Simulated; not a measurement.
# MgTl(100) (Pm-3m bulk, 8 atomic planes (those closer than 0.6 Å count as one), 13 Å, Mg-terminated): simulated STM

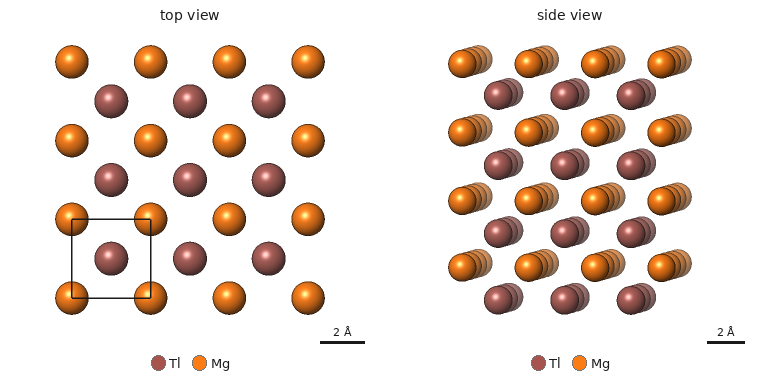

The relaxed structure from above and from the side.

Method: DFT PBE, scalar-relativistic, plane waves, PAW. Cutoff 420 eV, 14 × 14 k-points, Gaussian smearing 0.1 eV, dipole correction. The slab is a cut without reconstruction beyond its cell, at the source's lattice constants, with its lower half held fixed and the rest relaxed. No spin polarisation. Spin–orbit coupling is left out; with Tl it can shift levels and gaps. The run couldn't confirm all of its levels under its output density. The run warns that the functional's potential is rough in the thin density of the vacuum, where the tip is; weak contrasts and barriers may feel it.

Images follow the Tersoff–Hamann model: the current is the local density of the sample's states between the Fermi level and the bias, at the tip's centre. Bias windows are sharp sums over the levels of the k mesh.

The calculation's input:

```yaml
crystal:
  lattice:
    - [3.635, 0.0, 0.0]
    - [0.0, 3.635, 0.0]
    - [0.0, 0.0, 29.722500005]
  atoms:
    - { symbol: Tl, position: [0.5, 0.5, 0.2859786357] }
    - { symbol: Mg, position: [0.0, 0.0, 0.3471275999] }
    - { symbol: Tl, position: [0.5, 0.5, 0.4082765537] }
    - { symbol: Mg, position: [0.0, 0.0, 0.4694255179] }
    - { symbol: Tl, position: [0.5, 0.5, 0.5330476778] }
    - { symbol: Mg, position: [0.0, 0.0, 0.5951633521] }
    - { symbol: Tl, position: [0.5, 0.5, 0.6617996226] }
    - { symbol: Mg, position: [0.0, 0.0, 0.721074094] }
basis:
  ecutwfc: 420.0
  fft_grid_basis: typed
kpoints:
  mp_grid: { grid: [14, 14, 1] }
hamiltonian:
  xc: pbe
  pseudopotentials: { kind: paw }
scf:
  occupations: { method: gaussian, width: 0.1 }
output:
  forces: true
  eigenvalues: true
  band_densities:
    - { e_range: [-2.0, -1.0] }
    - { e_range: [-1.0, -0.5] }
    - { e_range: [-0.5, -0.25] }
    - { e_range: [-0.25, 0.0] }
    - { e_range: [0.0, 0.25] }
    - { e_range: [0.25, 0.5] }
    - { e_range: [0.5, 1.0] }
    - { e_range: [1.0, 1.5] }
  band_residual_tolerance: 1.0e-05
  write_potential: true
  elf: true
  write_density: true
  volumetric_format: npy
efield:
  axis: 3
  dipole_correction: true
  ramp_width: 0.04
checkpoint:
  read: start.run
  write: ck
  compress: false
  write_wavefunctions: false
  write_every: 100000
```

Run with:

```sh
dft run input.yaml --threads 1 --pin off --max-ram 2211MiB --backend cpu --events-out ev --progress --plain --runs-dir out
```

Cost without the relaxation before it: 4.6 min on 1 thread of Arm Neoverse N1, on a shared host, peak memory 0.8 GiB.

### 1. One image

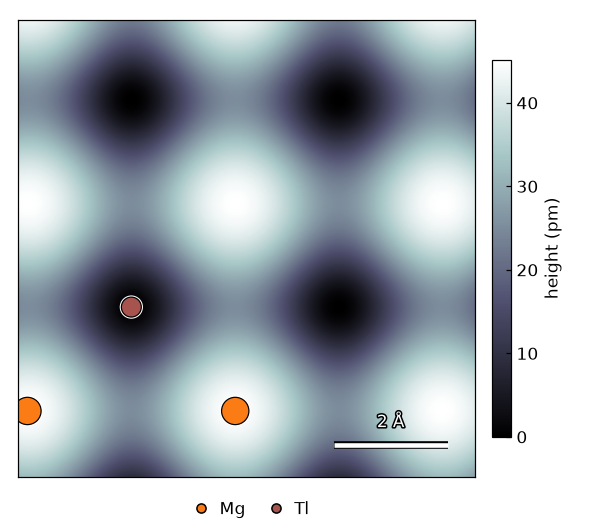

Constant-current image at a set point of 1.6 × 10⁻³ e/Å³ of this surface, sample bias +1.00 V. The atoms seen from above are drawn over one corner (deeper ones smaller).

Question: Assign the bright and dark features to the surface structure.

Answer: The brightest spots lie over the top Mg atoms; the darkest points are over the sites above the Tl atoms 1.8 Å below the top plane. The corrugation is 45 pm at a mean tip height of 3.0 Å.

### 2. Approach curves

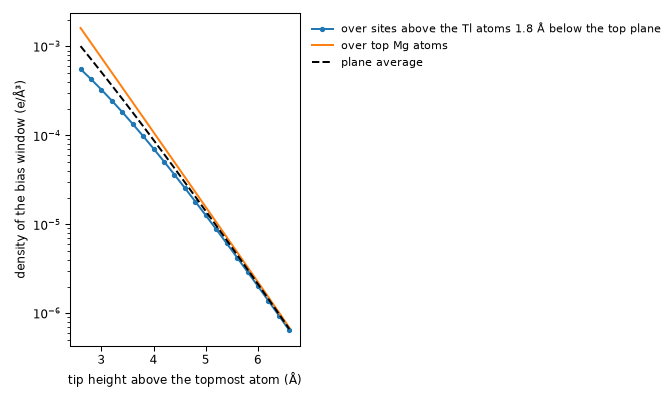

Approach curves over this surface at a sample bias of +0.25 V.

Question: Estimate the decay constant and the apparent barrier, and compare with the vacuum level, which the run puts 3.38 eV above zero bias.

Answer: Near 4 Å the plane average falls as exp(−1.80 z/Å), a factor of 6.1 per ångström, which gives an apparent barrier of 3.1 eV (0.952 eV Å² times the slope squared). The upper edge of the window lies 3.13 eV under the vacuum level. The curve is still bending at 4 Å, since the potential hasn't yet risen to the vacuum level: further out the slope reaches 1.93 per Å, an apparent barrier of 3.5 eV. That far value is above 3.13 eV.

### 3. Barrier map

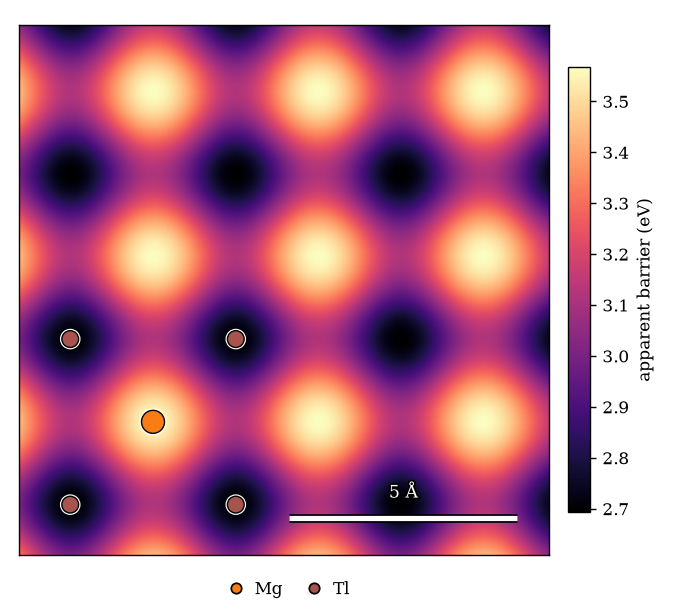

Map of the apparent barrier height, 0.952 eV Å² × (d ln I/dz)², 4.2 Å above this surface at +0.25 V; lighter colours are higher.

Question: Where is the apparent barrier highest and lowest, and over what range?

Answer: It is highest, 3.6 eV, over the top Mg atoms, and lowest, 2.7 eV, over the sites above the Tl atoms 1.8 Å below the top plane. The vacuum level lies 3.38 eV above zero bias.

### 4. Bias series

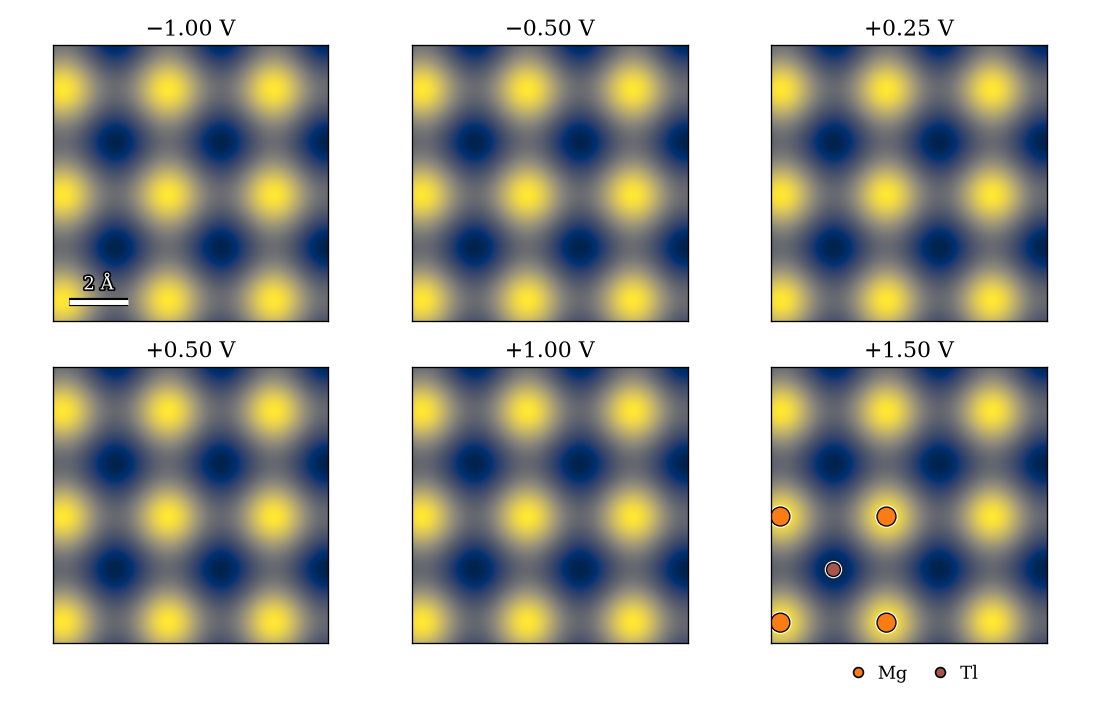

Constant-height images of this surface at 6 sample biases, each on its own colour scale; the last has the atoms seen from above drawn over one corner (deeper ones smaller).

Question: How do the images change with bias?

Answer:
```json
{"bias": "−1.00 V", "height (Å)": "3.0", "bright/dark": "1.9", "brightest over": "top Mg atoms"}
{"bias": "−0.50 V", "height (Å)": "3.0", "bright/dark": "2.1", "brightest over": "top Mg atoms"}
{"bias": "+0.25 V", "height (Å)": "3.0", "bright/dark": "2.3", "brightest over": "top Mg atoms"}
{"bias": "+0.50 V", "height (Å)": "3.0", "bright/dark": "2.6", "brightest over": "top Mg atoms"}
{"bias": "+1.00 V", "height (Å)": "3.0", "bright/dark": "2", "brightest over": "top Mg atoms"}
{"bias": "+1.50 V", "height (Å)": "3.0", "bright/dark": "2.2", "brightest over": "top Mg atoms"}
```

The slab has states at the Fermi level, so this model gives a current down to small biases. Its work function (top face) is 3.38 eV.
